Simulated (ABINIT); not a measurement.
# Electron bands of AlN

AlN in the cubic space group F4̄3m, with a = 4.368 Å. The bands below were taken from a PBE calculation by ABINIT (a plane-wave cutoff of 980 eV). Dots are the computed points. Zero is the top of the valence band.

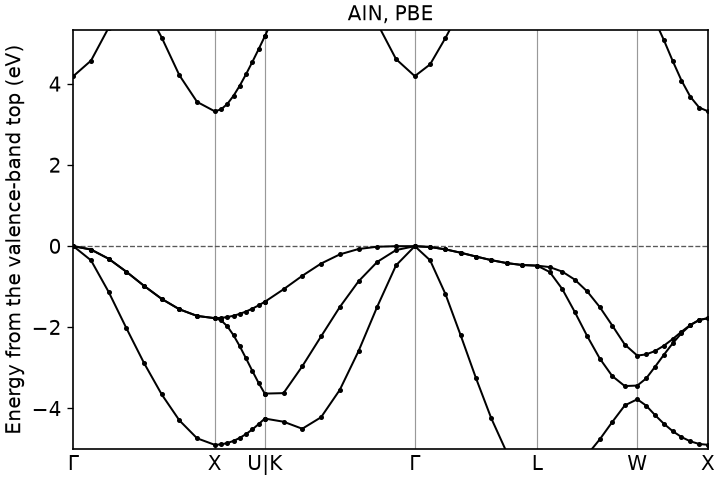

Along this path the valence-band top lies at Γ and the conduction-band bottom at X. That makes an indirect gap of 3.32 eV. Vertical transitions start at 4.19 eV, at Γ. PBE as a rule gives too small a gap, so the measured one is probably larger. This is not the usual form of AlN, which has the space group P6₃mc.

Measured cost of this study's runs, whether or not they are used above (ABINIT, PBE, AlN, 2 atoms, cutoff 36 Ha), all on 4 MPI ranks of Arm Neoverse V1, shared host:

| run | k-mesh | wall time |
| --- | --- | --- |
| SCF | 8×8×8 | 4.6 s |
| bands | – | 3.8 s |

Each time is that of one step. Some steps read the files of earlier runs, which need not all be listed here.
